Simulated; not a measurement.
# Where H_i (bond centre, by O) puts its levels in the gap of SnO2 (P4_2/mnm)

Charge states of H_i (bond centre, by O) in SnO2 (P4_2/mnm), set against the band edges. Model: a cell of 72 host atoms with 1 H put in.

Method: place-levels on r2SCAN runs: charge-transition levels and formation energies with image-charge correction and potential alignment at the atomic sites; PAW set soft_1.

**What experiment says.**

“Study on the Photocatalytic Properties of Flower-Shaped SnO2” (2022, pmc:9565917) quotes from earlier work for SnO2, rutile (bulk crystal): band gap (experimental gap quoted from earlier work) 3.6 eV [literature value quoted in passing in the paper's theory part; sample, method and …].

## (1) The starting structure

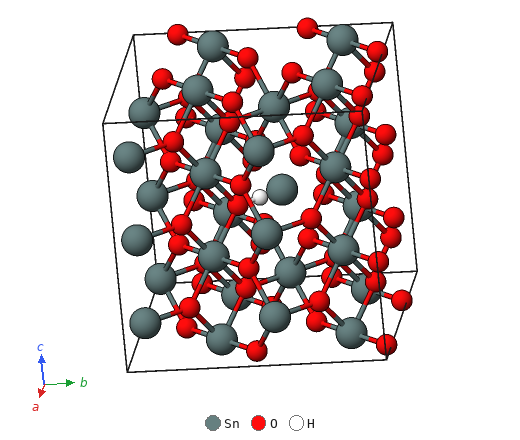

The starting structure, seen slightly off an axis (tin teal, oxygen red, hydrogen white). Some periodic images of atoms are drawn too.

The cell holds 73 atoms: 24 Sn, 48 O and 1 H. Its edges and angles: a = 9.516 Å, b = 9.516 Å, c = 9.602 Å, α = 90.0°, β = 90.0°, γ = 90.0°. It derives from SnO2 (space group P4_2/mnm). Nearest the centre at fractional (0.326, 0.674, 0.500): H73 at 0.00 Å, O28 at 1.03 Å, Sn25 at 1.03 Å, O29 at 2.31 Å, O35 at 2.31 Å, O36 at 2.31 Å, O30 at 2.31 Å, Sn62 at 2.83 Å.

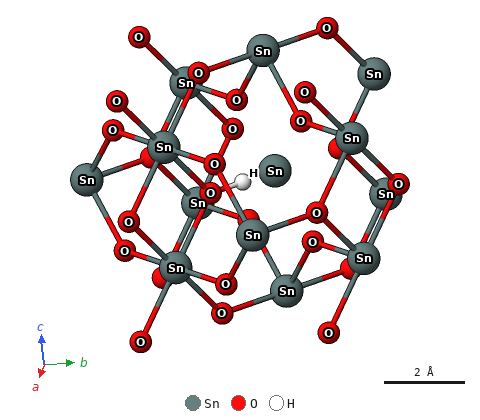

The atoms within 5 Å of the centre.

The host's dielectric constants go in as inputs: (4.60, 4.60, 4.91) for the electrons alone, (13.48, 13.48, 10.42) with the ions, from a response run on this crystal (DFPT, PBEsol) at that run's own cell.

The cell's shortest repeat is 9.5 Å.

## (2) The runs of each charge state

A transition level is the Fermi level at which two charge states cost the same, so each charge needs its own total energy, at its own relaxed structure.

Each atom starts 0.05 Å or so off its site in a random direction: a symmetric start keeps its symmetry, and would miss off-centre moves and Jahn–Teller distortions. Forces are taken at one point at (¼, ¼, ¼). The cell holds 1 electron more than the neutral one, with a uniform background that keeps it neutral on the whole.

The sampling was tested on the host first: at the k-points planned (1x1x1 shifted 0.25 0.25 0.25) its energy lies 0.000 eV an atom from the dense-mesh value, under the bound of 0.02 eV set for this test; that bounds the host's error, not the defect's.

One state's input; the others differ in charge, spin, start and seed, and in occupations where the table says so.

The input, qm1.relax/input.yaml:

```yaml
crystal:
  lattice:
    - [9.51550307, 0.0, 0.0]
    - [0.0, 9.51550307, 0.0]
    - [0.0, 0.0, 9.60204439]
  atoms:
    - { symbol: Sn, position: [0.25, 0.25, 0.16666667] }
    - { symbol: Sn, position: [0.0, 0.0, 0.0] }
[... 6 atom lines left out ...]
    - { symbol: O, position: [0.09702862, 0.40297138, 0.5] }
[... 2 atom lines left out ...]
    - { symbol: O, position: [0.34702862, 0.34702862, 0.33333333] }
[... 5 atom lines left out ...]
    - { symbol: O, position: [0.34702862, 0.34702862, 0.66666667] }
    - { symbol: Sn, position: [0.25, 0.75, 0.16666667] }
[... 2 atom lines left out ...]
    - { symbol: O, position: [0.40297138, 0.59702862, 0.16666667] }
[... 2 atom lines left out ...]
    - { symbol: Sn, position: [0.25, 0.75, 0.5] }
[... 1 atom line left out ...]
    - { symbol: O, position: [0.09702862, 0.90297138, 0.5] }
    - { symbol: O, position: [0.40297138, 0.59702862, 0.5] }
    - { symbol: O, position: [0.15297138, 0.65297138, 0.33333333] }
    - { symbol: O, position: [0.34702862, 0.84702862, 0.33333333] }
    - { symbol: Sn, position: [0.25, 0.75, 0.83333333] }
[... 2 atom lines left out ...]
    - { symbol: O, position: [0.40297138, 0.59702862, 0.83333333] }
    - { symbol: O, position: [0.15297138, 0.65297138, 0.66666667] }
    - { symbol: O, position: [0.34702862, 0.84702862, 0.66666667] }
[... 25 atom lines left out ...]
    - { symbol: Sn, position: [0.5, 0.5, 0.33333333] }
    - { symbol: O, position: [0.59702862, 0.90297138, 0.5] }
[... 1 atom line left out ...]
    - { symbol: O, position: [0.65297138, 0.65297138, 0.33333333] }
[... 2 atom lines left out ...]
    - { symbol: Sn, position: [0.5, 0.5, 0.66666667] }
[... 2 atom lines left out ...]
    - { symbol: O, position: [0.65297138, 0.65297138, 0.66666667] }
[... 1 atom line left out ...]
    - { symbol: H, position: [0.326493, 0.673507, 0.5] }
  host:
    repeats: [2, 2, 3]
    atoms:
      - { symbol: Sn, position: [0.5, 0.5, 0.5] }
      - { symbol: Sn, position: [0.0, 0.0, 0.0] }
      - { symbol: O, position: [0.19405723, 0.80594277, 0.5] }
      - { symbol: O, position: [0.80594277, 0.19405723, 0.5] }
      - { symbol: O, position: [0.30594277, 0.30594277, 0.0] }
      - { symbol: O, position: [0.69405723, 0.69405723, 0.0] }
total_charge: -1
basis:
  ecutwfc: 500
  xc_grid: 2
hamiltonian:
  xc: r2scan
  pseudopotentials: { kind: paw, paw: { folder: soft_1 } }
kpoints:
  mp_grid: { grid: [1, 1, 1], shift: [0.25, 0.25, 0.25] }
scf:
  occupations: { method: fixed }
  max_iter: 60
output:
  forces: true
  charged_corrections:
    epsilon: [4.6, 4.6, 4.91]
    static_epsilon: [13.48, 13.48, 10.42]
    defect_position: [0.326493, 0.673507, 0.5]
relax:
  f_tol: 0.02
  max_steps: 80
  random_displacement: { amplitude: 0.05, seed: 5342 }
checkpoint:
  write: "../qm1.relax.run"
  compress: false
  write_wavefunctions: true
  write_every: 100000
```

Launch:

```console
> dft run input.yaml --threads 8 --pin off --max-ram 15073MiB --backend cpu --events-out ev --progress --plain --runs-dir out
```

Defect states can disperse in a cell of this size, so the energy is taken again at a 2×2×2 shifted mesh, on the relaxed structure.

The run of this state that the levels use, under r2SCAN:

The input, qm1.point/input.yaml:

```yaml
crystal:
  checkpoint: "../qm1.relax.run"
  host: checkpoint
total_charge: -1
basis:
  ecutwfc: 500
  xc_grid: 2
hamiltonian:
  xc: r2scan
  pseudopotentials: { kind: paw, paw: { folder: soft_1 } }
kpoints:
  mp_grid: { grid: [2, 2, 2], shift: [0.5, 0.5, 0.5] }
scf:
  occupations: { method: fermi_dirac, width: 0.01 }
  max_iter: 60
output:
  forces: true
  eigenvalues: true
  charged_corrections:
    epsilon: [4.6, 4.6, 4.91]
    static_epsilon: [13.48, 13.48, 10.42]
    defect_position: [0.326493, 0.673507, 0.5]
  eigenstates: { localisation: true }
  populations: true
  band_densities: [{ bands: [v1, v1] }, { bands: [c1, c1] }]
  write_density: true
  write_potential: true
  volumetric_format: npy
  elf: true
checkpoint:
  read: "../qm1.relax.run"
  write: "../qm1.point.run"
  compress: false
  write_wavefunctions: false
  write_every: 100000
```

Relaxations under r2SCAN at one point at (¼, ¼, ¼); times on 8 threads of Arm Neoverse N1, shared host:

```tsv
charge	moment (μB)	occupations	outcome	steps	largest displacement against the far atoms (Å)	time
−1	0	fixed	converged	14	1.51	5.9 min
0	1	fixed	converged	13	1.51	12 min
+1	0	fixed	converged	14	1.51	5.8 min
```

Single points under r2SCAN at a 2×2×2 shifted mesh; times on 8 threads of Arm Neoverse N1, shared host:

```tsv
charge	moment (μB)	occupations	outcome	time
−1	0	fermi-dirac	converged	3.1 min
0	1	fermi-dirac	converged	6.5 min
+1	0	fermi-dirac	converged	2.5 min
```

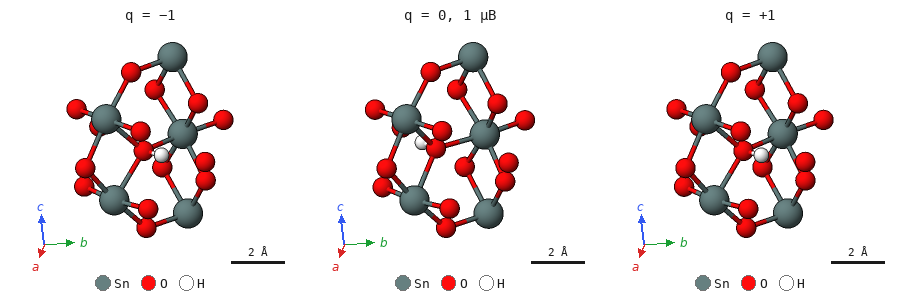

The structures near the centre after relaxation with r2SCAN, by charge. Bonds to atoms that aren't drawn are left out.

Distances (Å) from H73 to the nearest atoms after relaxation with r2SCAN:

```tsv
charge	moment (μB)	1.	2.	3.	4.	5.	6.
−1	0	O 0.99	O 2.07	O 2.32	O 2.33	Sn 2.42	O 2.50
0	1	O 0.98	O 2.08	O 2.32	O 2.33	Sn 2.42	O 2.50
+1	0	O 0.99	O 2.09	O 2.32	O 2.32	Sn 2.42	O 2.50
```

## (3) Levels against the band edges, r2SCAN

A charged cell interacts with its images and the background, and its potential has another zero than the host's. place-levels removes the first by a point-charge model, screened by the static dielectric constant since the ions have relaxed around the charge, and the second by comparing potentials at atoms far from the defect.

The host is a run of the defect-free crystal in the same cutoffs, grids and k-points, so that basis and sampling errors cancel in part in the differences. The host is run in a cell of 6 atoms on a matching mesh. Its band edges are searched through the zone by a band path, so the gap is smaller than, or equal to, that on the mesh. Chemical potentials are energies per atom of H (H2 molecule), run with the same functional and cutoff.

The input, levels.point.yaml:

```yaml
host:
  run: host.point.run
states: [qm1.point.run, q0_M1.point.run, qp1.point.run]
geometry_from:
  qm1.point.run: qm1.relax.run
  q0_M1.point.run: q0_M1.relax.run
  qp1.point.run: qp1.relax.run
  host.point.run: host.relax.run
chemical_potentials:
  H:
    energy: -15.945394
    dataset: "<sha256 of the dataset>"
epsilon: [4.6, 4.6, 4.91]
static_epsilon: [13.48, 13.48, 10.42]
vertical:
  - { from: qm1.point.run, to: qm1.point_neutral.run }
  - { from: qp1.point.run, to: qp1.point_neutral.run }
```

Launch:

```console
> dft place-levels levels.point.yaml -- --threads 8 --pin off --max-ram 15073MiB
```

Numbers of over 12 decimals in the logs are rounded to 6 here.

The log of the run:

```text
[... repeated set-up lines and file paths are left out, and long positions are rounded to six places ...]
(+1/0) 1.810 eV above the valence edge (+2.663 eV without the band-filling correction), in the conduction band; not on the lower envelope
(0/-1) 1.795 eV above the valence edge (+2.853 eV without the band-filling correction), 0.000 eV under the conduction edge; not on the lower envelope
(+1/-1) 1.802 eV above the valence edge (+2.758 eV without the band-filling correction), in the conduction band: charges between them are lowest nowhere
formation energy of charge +1: -1.768 eV with the Fermi level at the valence edge
formation energy of charge 0: +0.042 eV with the Fermi level at the valence edge
formation energy of charge -1: +1.837 eV with the Fermi level at the valence edge
vertical -1 to 0: no energy, since no alignment is typed
  the change from vertical[0].from (qm1.point.run) to vertical[0].to (qm1.point_neutral.run): by its potential at epsilon [4.6, 4.6, 4.91] it stands at 0.451 0.604 0.501, with an rms radius of about 7.0 Å (3.9 4.1 4.1 Å across the planes of the cell's [...]
vertical +1 to 0: no energy, since no alignment is typed
  the change from vertical[1].from (qp1.point.run) to vertical[1].to (qp1.point_neutral.run): by its potential at epsilon [4.6, 4.6, 4.91] it stands at 0.447 0.611 0.500, with an rms radius of about 7.0 Å (3.9 4.0 4.1 Å across the planes of the cell's [...]
  edges by r2scan, gap 1.795 eV; the host is sampled to repeats of 26.91 Å
  the defect's cells are sampled to repeats of 26.91 Å, like sampling
  charge +1: -172257.4637 eV with its correction of +0.186 eV, at epsilon [13.48, 13.48, 10.42], aligned at sites: +0.0141 eV, mean over 36 atomic sites at or beyond 4.76 Å from the defect at [0.3265, 0.6735, 0.5000], with +0.005616 for the charge's moments [...]
  charge 0: +0.000 eV for its dipole among its images, +0.000 omitted
  charge -1: -172234.0809 eV with its correction of -0.017 eV, at epsilon [13.48, 13.48, 10.42], aligned at sites: +0.1891 eV, mean over 36 atomic sites at or beyond 4.76 Å from the defect at [0.3265, 0.6735, 0.5000], with +0.004339 for the charge's moments [...]
  of states[2] (qp1.point.run): it parts from the run at its places by a charge that spreads by about 4.1 Å along one vector (1.7 Å or more is wide), by its potential at epsilon [4.6, 4.6, 4.91], taken for that of held ions (one typed too small widens it), [...]
  of states[1] (q0_M1.point.run): a band-filling correction moves a carrier to the host's band edge, which changes its energy by -0.853 eV; its displacements don't fall off away from the defect: farther atoms stand 0.021 Å off the host's places. [...]
  of states[0] (qm1.point.run): it parts from the run at its places by a charge that spreads by about 4.1 Å along one vector (1.7 Å or more is wide), by its potential at epsilon [4.6, 4.6, 4.91], taken for that of held ions (one typed too small widens it), [...]
  of vertical[0].from (qm1.point.run): its displacements don't fall off away from the defect: farther atoms stand 0.023 Å off the host's places. [...]
  of vertical[0].to (qm1.point_neutral.run): its displacements don't fall off away from the defect: farther atoms stand 0.023 Å off the host's places. [...]
  of vertical[1].from (qp1.point.run): its displacements don't fall off away from the defect: farther atoms stand 0.019 Å off the host's places. [...]
  of vertical[1].to (qp1.point_neutral.run): its displacements don't fall off away from the defect: farther atoms stand 0.019 Å off the host's places. [...]
```

Wall time 0.5 s (8 threads of Arm Neoverse N1, shared host).

Levels between the charges placed, in eV above the valence top:

```tsv
	gap (eV)	(+1/0)	(0/−1)
r2SCAN	1.80	1.81	1.80
```

Corrections by state:

```tsv
charge	moment (μB)	image terms and alignment (eV)	band filling (eV)	ε used	over the lowest of its charge, as the program ranks them, band filling apart (eV)
+1	0.0	0.186	-	principal values (10.42, 13.48, 13.48)	0.000
0	1.0	0.000	-0.853	-	0.000
−1	0.0	-0.017	-1.911	principal values (10.42, 13.48, 13.48)	0.000
```

The charged structures listed were also run neutral, and place-levels reads from each pair, by the potential or the spins, how wide the charge is by which they differ; that can be the carrier of either run.

```tsv
charge	rms radius (Å)	spread where it is widest against the cell (Å)	wide from (Å)	reading
+1	7.0	4.13	1.66	wide
−1	7.0	4.13	1.66	wide
```

The neutral runs of these pairs need not share the spin of the lowest neutral state, and very wide values only mean spread over the cell.

From the program's caveats on the states, each cut to its opening words:

- charge +1, −1: it parts from the run at its places by a charge that spreads by about 4.1 Å along one vector (1.7 Å or more is wide), by its potential at epsilon [4.6, 4.6, [...]
- charge +1: its displacements don't fall off away from the defect: farther atoms stand 0.019 Å off the host's places
- charge 0 (1 μB): a band-filling correction moves a carrier to the host's band edge, which changes its energy by -0.853 eV
- charge 0 (1 μB): its displacements don't fall off away from the defect: farther atoms stand 0.021 Å off the host's places
- charge 0 (1 μB): flagged: stability check not made
- charge −1: a band-filling correction moves a carrier to the host's band edge, which changes its energy by -1.911 eV
- charge −1: its alignment with the host at atomic sites is doubtful: the mean over the far sites moves by -0.0502 eV from their farther parts to their nearer, more than [...]
- charge −1: its displacements don't fall off away from the defect: farther atoms stand 0.023 Å off the host's places

The host's formation energy from the elements is -1.867 eV per atom; it sets how far the chemical potentials can move.

Limit set by the element alone; other compounds of these elements are not counted. Chemical potentials from the elements' reference states: O 0.00 eV, Sn -5.60 eV, H 0.00 eV. Formation energy by charge state (O-rich; gap 1.80 eV):

```tsv
charge	at valence top (eV)	at conduction bottom (eV)	correction included (eV)
+1	-1.77	0.03	0.19
0	0.04	0.04	-0.85
−1	1.84	0.04	-1.93
```

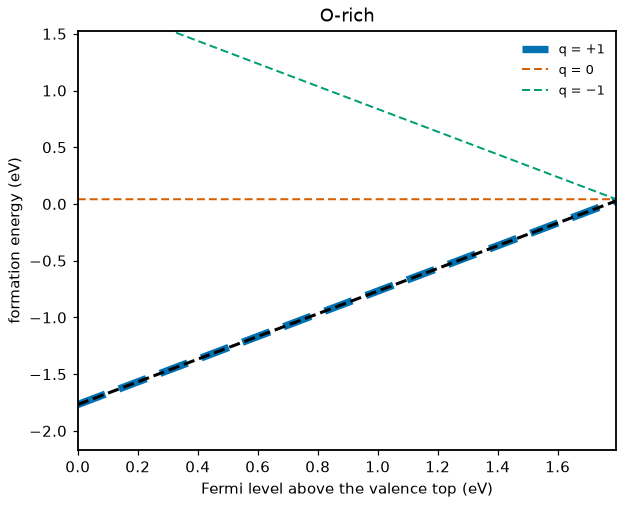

Formation energy against Fermi level; the thick line follows the lowest charge state.

Limit set by the element alone; other compounds of these elements are not counted. Chemical potentials from the elements' reference states: Sn 0.00 eV, O -2.80 eV, H 0.00 eV. Formation energy by charge state (Sn-rich; gap 1.80 eV):

```tsv
charge	at valence top (eV)	at conduction bottom (eV)	correction included (eV)
+1	-1.77	0.03	0.19
0	0.04	0.04	-0.85
−1	1.84	0.04	-1.93
```

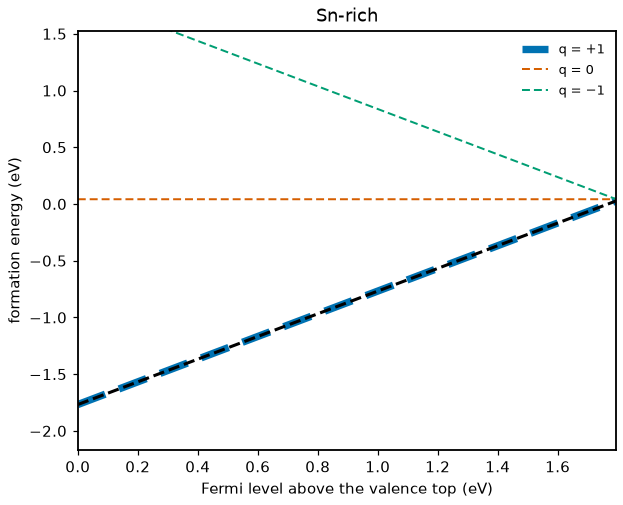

Formation energy against Fermi level; the thick line follows the lowest charge state.

## (4) The same at the relaxations' own k-points

The relaxations' own energies give the levels at their sampling, for comparison.

The input, levels.relax_mesh.yaml:

```yaml
host:
  run: host.relax.run
states: [qm1.relax.run, q0_M1.relax.run, qp1.relax.run]
chemical_potentials:
  H:
    energy: -15.945394
    dataset: "<sha256 of the dataset>"
```

Launch:

```console
> dft place-levels levels.relax_mesh.yaml -- --threads 8 --pin off --max-ram 15073MiB
```

The log of the run:

```text
[...]
formation energy of charge +1: -1.767 eV with the Fermi level at the valence edge
formation energy of charge 0: +0.044 eV with the Fermi level at the valence edge
formation energy of charge -1: +1.839 eV with the Fermi level at the valence edge
  edges by r2scan, gap 1.795 eV; the host is sampled to repeats of 13.46 Å
[... the lines on each state left out ...]
```

Wall time 0.18 s (8 threads).

Levels between neighbouring charges, in eV above the valence top:

```tsv
	gap (eV)	(+1/0)	(0/−1)
one point at (¼, ¼, ¼)	1.80	1.81	1.80
a 2×2×2 shifted mesh	1.80	1.81	1.80
```

Going from one point at (¼, ¼, ¼) to a 2×2×2 shifted mesh moves formation energies against the elements by up to 0.00 eV; band-filling terms, which differ between samplings, are in these energies.

## (5) Outcome

```yaml
gap_of_the_host: 1.80 eV (r2SCAN)
level_plus_1_over_0: 1.81 eV above the valence top, past the conduction bottom, not a change between lowest states (2.66 eV above the valence top without the band-filling term)
level_0_minus_1: 1.80 eV above the valence top, at the conduction bottom, not a change between lowest states (2.85 eV above the valence top without the band-filling term)
lowest_of_the_charges_placed_just_above_the_valence_top_0p02_ev: +1
lowest_of_the_charges_placed_just_below_the_conduction_bottom_0p02_ev: +1
lowest_formation_energy_at_mid_gap_of_the_charges_run_o_rich: -0.87 eV
lowest_formation_energy_at_mid_gap_of_the_charges_run_sn_rich: -0.87 eV
```

What this shows: Of the charges placed (−1, 0 and +1), +1 is the lowest from 0.02 eV above the valence top to 0.02 eV below the conduction bottom, a gap of 1.80 eV. Charges above +1 were not placed, so these runs say nothing of levels that involve them. States placed: +1 at 0 μB; 0 at 1 μB; −1 at 0 μB. Other spin states or structures, where not listed, weren't placed. The program finds carriers beyond a band edge of the host and adds a band-filling term at charge −1 (-1.91 eV) and 0 (-0.85 eV); steps to such a charge show no bound level, and a defect level inside a band would be read the same way. At charge −1, 0 and +1 the atom put in ends up to 1.5 Å from its starting place, so the name tells the start alone and the levels can join different sites. H is taken at its element; compounds, which aren't counted here, bound the chemical potentials and would shift these formation energies. Going from one point at (¼, ¼, ¼) to a 2×2×2 shifted mesh moves formation energies against the elements by up to 0.00 eV; band-filling terms, which differ between samplings, are in these energies. Levels were also placed, and are left out here, under PBEsol at 1x1x1 shifted 0.25 0.25 0.25, since its corrections are too large to trust. The program doubts the alignment of potentials for at least one state, a sign that the cell is small. What this leaves open: r2SCAN makes the gap too small and tends to spread out bound carriers; where a gas molecule sets a chemical potential or the host's formation energy, its binding is uncorrected; spin–orbit coupling, which can matter with heavy atoms, is left out.

Calculation against experiment:

```
                             quantity  measured           r2SCAN
band gap (least gap of the host) (eV)       3.6  1.80 (-1.80 eV)
```

Measured values from pmc:9565917 (2022).

**Verdict.** The band gap is off by -1.80 eV. Local and semilocal functionals usually give gaps below the measured ones. Spin-orbit coupling, left out here, can change the gap with such heavy elements. Zero-point and thermal motion shift the measured gap.

[Logs are printed without paths, hosts, clocks, repeated set-up lines and the standing remarks that a program may print on its own settings, such as how far it seeks lower states.]

[Hosts, paths, dates, database ids (printed as entryN), source tags and the programs' standing remarks are cut or masked in the printed files.]

[Where a table of states has a column of steps, it counts the stored structures, which are thinned; the runs took as many ionic steps or more.]

[A defect's name tells the site on which it was built; relaxed atoms can leave that site.]

[For some hosts the program warned that the k-mesh of the response run may be too coarse for force constants and the static dielectric constant; such warnings are not shown here.]
